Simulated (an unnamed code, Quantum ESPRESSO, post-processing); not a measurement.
# Ir(100) under a row of overlayers, part 9 of 9

Which overlayers raise and which lower the work function of Ir(100), and does electronegativity predict it?

Quantum ESPRESSO 7.5; plane-wave DFT, LDA, GBRV ultrasoft pseudopotentials; geometry by the unnamed code with PAW datasets.

So far. Step 12 (Ground state, F overlayer): The covered face stands at 8.02 eV against 5.92 eV when clean. Step 12 (Ground state, F overlayer): Inside the slab this potential holds the local part of the pseudopotentials, which can be repulsive at the nuclei; only its value in the vacuum has a meaning of its own.

### 13. Projections on atomic orbitals, F overlayer

The input, F.pdos.in:

```
&projwfc
  prefix = 'F.esm'
  outdir = './out'
  filpdos = 'F.pdos'
  Emin = -14.991
  Emax = -2.991
  DeltaE = 0.1
  ngauss = 0
  degauss = 0.01
/
```

Command:

```
$ OMP_NUM_THREADS=1 mpirun -n 4 projwfc.x -in F.pdos.in > F.pdos.out
```

What it wrote:

```text
[banner, memory and clock lines left out]
Program PROJWFC v.7.5 starts

          URL

     ./out/F.esm.save/

     IMPORTANT: XC functional enforced from input :
     Exchange-correlation= PZ
                           (   1   1   0   0   0   0   0)
     Any further DFT definition will be discarded
     Please, verify this is what you really want

     negative rho (up, down):  1.530E+00 0.000E+00

     Gaussian broadening (read from input): ngauss,degauss=   0    0.010000

     Calling projwave ....
     one sub-group per band group will be used

     linear algebra parallelized on   4 procs

  Problem Sizes
  natomwfc =           64
  nx       =           32
  nbnd     =           49
  nkstot   =           21
  npwx     =         1438
  nkb      =          113

     Atomic states used for projection
     (read from pseudopotential files):

     state #   1: atom   1 (Ir ), wfc  1 (l=1 m= 1)
     state #   2: atom   1 (Ir ), wfc  1 (l=1 m= 2)
     state #   3: atom   1 (Ir ), wfc  1 (l=1 m= 3)
     state #   4: atom   1 (Ir ), wfc  2 (l=2 m= 1)
     state #   5: atom   1 (Ir ), wfc  2 (l=2 m= 2)
     state #   6: atom   1 (Ir ), wfc  2 (l=2 m= 3)
     state #   7: atom   1 (Ir ), wfc  2 (l=2 m= 4)
     state #   8: atom   1 (Ir ), wfc  2 (l=2 m= 5)
     state #   9: atom   1 (Ir ), wfc  3 (l=0 m= 1)
     state #  10: atom   1 (Ir ), wfc  4 (l=1 m= 1)
     state #  11: atom   1 (Ir ), wfc  4 (l=1 m= 2)
     state #  12: atom   1 (Ir ), wfc  4 (l=1 m= 3)
     state #  13: atom   2 (Ir ), wfc  1 (l=1 m= 1)
     state #  14: atom   2 (Ir ), wfc  1 (l=1 m= 2)
     state #  15: atom   2 (Ir ), wfc  1 (l=1 m= 3)
     state #  16: atom   2 (Ir ), wfc  2 (l=2 m= 1)
     state #  17: atom   2 (Ir ), wfc  2 (l=2 m= 2)
     state #  18: atom   2 (Ir ), wfc  2 (l=2 m= 3)
     state #  19: atom   2 (Ir ), wfc  2 (l=2 m= 4)
     state #  20: atom   2 (Ir ), wfc  2 (l=2 m= 5)
     state #  21: atom   2 (Ir ), wfc  3 (l=0 m= 1)
     state #  22: atom   2 (Ir ), wfc  4 (l=1 m= 1)
     state #  23: atom   2 (Ir ), wfc  4 (l=1 m= 2)
     state #  24: atom   2 (Ir ), wfc  4 (l=1 m= 3)
     state #  25: atom   3 (Ir ), wfc  1 (l=1 m= 1)
     state #  26: atom   3 (Ir ), wfc  1 (l=1 m= 2)
     state #  27: atom   3 (Ir ), wfc  1 (l=1 m= 3)
     state #  28: atom   3 (Ir ), wfc  2 (l=2 m= 1)
     state #  29: atom   3 (Ir ), wfc  2 (l=2 m= 2)
     state #  30: atom   3 (Ir ), wfc  2 (l=2 m= 3)
     state #  31: atom   3 (Ir ), wfc  2 (l=2 m= 4)
     state #  32: atom   3 (Ir ), wfc  2 (l=2 m= 5)
     state #  33: atom   3 (Ir ), wfc  3 (l=0 m= 1)
     state #  34: atom   3 (Ir ), wfc  4 (l=1 m= 1)
     state #  35: atom   3 (Ir ), wfc  4 (l=1 m= 2)
     state #  36: atom   3 (Ir ), wfc  4 (l=1 m= 3)
     state #  37: atom   4 (Ir ), wfc  1 (l=1 m= 1)
     state #  38: atom   4 (Ir ), wfc  1 (l=1 m= 2)
     state #  39: atom   4 (Ir ), wfc  1 (l=1 m= 3)
     state #  40: atom   4 (Ir ), wfc  2 (l=2 m= 1)
     state #  41: atom   4 (Ir ), wfc  2 (l=2 m= 2)
     state #  42: atom   4 (Ir ), wfc  2 (l=2 m= 3)
     state #  43: atom   4 (Ir ), wfc  2 (l=2 m= 4)
     state #  44: atom   4 (Ir ), wfc  2 (l=2 m= 5)
     state #  45: atom   4 (Ir ), wfc  3 (l=0 m= 1)
     state #  46: atom   4 (Ir ), wfc  4 (l=1 m= 1)
     state #  47: atom   4 (Ir ), wfc  4 (l=1 m= 2)
     state #  48: atom   4 (Ir ), wfc  4 (l=1 m= 3)
     state #  49: atom   5 (Ir ), wfc  1 (l=1 m= 1)
     state #  50: atom   5 (Ir ), wfc  1 (l=1 m= 2)
     state #  51: atom   5 (Ir ), wfc  1 (l=1 m= 3)
     state #  52: atom   5 (Ir ), wfc  2 (l=2 m= 1)
     state #  53: atom   5 (Ir ), wfc  2 (l=2 m= 2)
     state #  54: atom   5 (Ir ), wfc  2 (l=2 m= 3)
     state #  55: atom   5 (Ir ), wfc  2 (l=2 m= 4)
     state #  56: atom   5 (Ir ), wfc  2 (l=2 m= 5)
     state #  57: atom   5 (Ir ), wfc  3 (l=0 m= 1)
     state #  58: atom   5 (Ir ), wfc  4 (l=1 m= 1)
     state #  59: atom   5 (Ir ), wfc  4 (l=1 m= 2)
     state #  60: atom   5 (Ir ), wfc  4 (l=1 m= 3)
     state #  61: atom   6 (F  ), wfc  1 (l=0 m= 1)
     state #  62: atom   6 (F  ), wfc  2 (l=1 m= 1)
     state #  63: atom   6 (F  ), wfc  2 (l=1 m= 2)
     state #  64: atom   6 (F  ), wfc  2 (l=1 m= 3)

[... projections of each state ...]
Lowdin Charges:

     Atom #   1: total charge =  14.9813, s =  0.4375,
     Atom #   1: total charge =  14.9813, p =  6.8512, pz=  2.2102, px=  2.3205, py=  2.3205,
     Atom #   1: total charge =  14.9813, d =  7.6926, dz2=  1.6576, dxz=  1.5142, dyz=  1.5142, dx2-y2=  1.4843, dxy=  1.5223,
     Atom #   2: total charge =  14.9913, s =  0.3408,
     Atom #   2: total charge =  14.9913, p =  7.0506, pz=  2.3706, px=  2.3400, py=  2.3400,
     Atom #   2: total charge =  14.9913, d =  7.5999, dz2=  1.6435, dxz=  1.4283, dyz=  1.4283, dx2-y2=  1.4886, dxy=  1.6113,
     Atom #   3: total charge =  15.0066, s =  0.3381,
     Atom #   3: total charge =  15.0066, p =  7.0273, pz=  2.3479, px=  2.3397, py=  2.3397,
     Atom #   3: total charge =  15.0066, d =  7.6412, dz2=  1.6119, dxz=  1.4693, dyz=  1.4693, dx2-y2=  1.4473, dxy=  1.6435,
     Atom #   4: total charge =  14.9590, s =  0.3413,
     Atom #   4: total charge =  14.9590, p =  7.0522, pz=  2.3617, px=  2.3453, py=  2.3453,
     Atom #   4: total charge =  14.9590, d =  7.5656, dz2=  1.6600, dxz=  1.4242, dyz=  1.4242, dx2-y2=  1.4988, dxy=  1.5584,
     Atom #   5: total charge =  14.7641, s =  0.3616,
     Atom #   5: total charge =  14.7641, p =  6.8484, pz=  2.2642, px=  2.2921, py=  2.2921,
     Atom #   5: total charge =  14.7641, d =  7.5541, dz2=  1.6889, dxz=  1.3869, dyz=  1.3869, dx2-y2=  1.4900, dxy=  1.6014,
     Atom #   6: total charge =   7.2153, s =  1.8652,
     Atom #   6: total charge =   7.2153, p =  5.3501, pz=  1.8193, px=  1.7654, py=  1.7654,
     Atom #   6: total charge =   7.2153, d =  0.0000, dz2=  0.0000, dxz=  0.0000, dyz=  0.0000, dx2-y2=  0.0000, dxy=  0.0000,
     Spilling Parameter:   0.0010

Note: The following floating-point exceptions are signalling: IEEE_DIVIDE_BY_ZERO IEEE_UNDERFLOW_FLAG IEEE_DENORMAL
Note: The following floating-point exceptions are signalling: IEEE_DIVIDE_BY_ZERO IEEE_UNDERFLOW_FLAG IEEE_DENORMAL
Note: The following floating-point exceptions are signalling: IEEE_DIVIDE_BY_ZERO IEEE_UNDERFLOW_FLAG IEEE_DENORMAL
Note: The following floating-point exceptions are signalling: IEEE_DIVIDE_BY_ZERO IEEE_UNDERFLOW_FLAG IEEE_DENORMAL
```

Read from the output:

```
spilling of the projection : 0.001
```

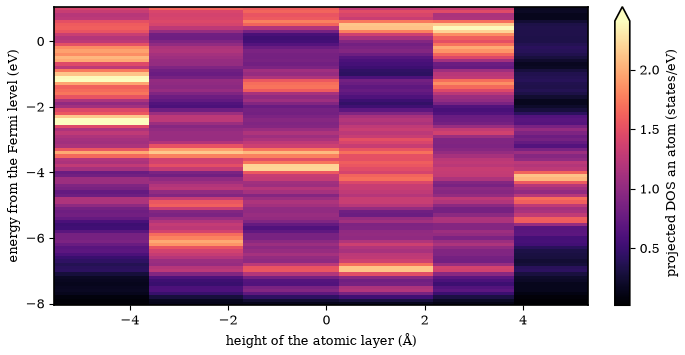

Projected DOS an atom over height of the atomic layer and energy from the Fermi level. Columns are the atomic layers from the bottom up.

The atomic orbitals miss 0.1 % of the occupied states; for empty states the projections can miss much more.

### 14. The series side by side

Against the clean face, with Pauling's electronegativity for orientation:

| overlayer | electronegativity | height over the top plane (Å) | change of work function (eV) | step from the unnamed code's dipole (eV) |
| --- | --- | --- | --- | --- |
| C | 2.55 | 0.82 | +0.17 | +0.24 |
| O | 3.44 | 1.18 | +1.34 | +1.25 |
| F | 3.98 | 1.50 | +2.11 | +1.99 |

All levels:

| level | covered face (eV) | bare face (eV) | unnamed code, covered face (eV) | dipole by the unnamed code (e Å) |
| --- | --- | --- | --- | --- |
| clean | 5.916 | 5.896 | 5.557 | -0.001314 |
| C | 6.088 | 5.901 | 5.8 | -0.01099 |
| O | 7.257 | 5.913 | 6.845 | -0.05243 |
| F | 8.025 | 5.957 | 7.61 | -0.08251 |

### 15. A check by hand

Under F the faces differ by +2.07 eV. By the Helmholtz relation p = −Δφ A/180.95 = -0.0843 e Å a cell, or -0.40 D; the unnamed code's dipole is -0.0825 e Å.

### 16. Summary of results

- work function of the clean face: 5.92 eV
- change under C: +0.17 eV
- change under O: +1.34 eV
- change under F: +2.11 eV

What this shows: On a clean face of 5.92 eV the changes run from +0.17 eV (C) to +2.11 eV (F) (LDA, GBRV ultrasoft). The changes follow electronegativity: the more electronegative the overlayer, the higher the work function. Of 4 overlayers planned, 3 are shown; the others were not run or did not converge. The bare face moves by 0.06 eV over the row; it should not move at all, so the changes above are uncertain by about as much. Full 1×1 monolayers on one site are model structures; at this coverage neighbours depolarise each other, and real layers may take other sites or reconstruct. The upper layers were relaxed under PBE at the tabulated lattice constant. Spin-orbit coupling is left out; depending on the atoms that carry the levels of interest, it can split and shift them by tenths of an eV to an eV or more. The runs have no spin polarisation, although Ir can carry a moment.

Comparison with the measured values:

| quantity | measured | LDA, GBRV ultrasoft, clean |
| --- | --- | --- |
| work function (clean (100) face, which reconstructs) (eV) | 5.96 | 5.92 (-0.04 eV) |

Measured values from arxiv:1902.07811 (2019).

How well it matches: The work function is off by -0.04 eV: good agreement. The grades are ours: good and fair within 3 and 7 % for the work function. Other measurements of the same face can differ from the value quoted by 0.1 to 0.2 eV.

[Logs are printed without paths, hosts, clocks, repeated set-up lines and the standing remarks that a program may print on its own settings, such as how far it seeks lower states.]

[Hosts, paths, dates, database ids (printed as entryN), source tags and the programs' standing remarks are cut or masked in the printed files.]

[Maps of the electrostatic potential energy from the unnamed code leave out the sawtooth potential of an applied field or a dipole correction, so their vacuum need not be flat; planar profiles and work functions include it.]
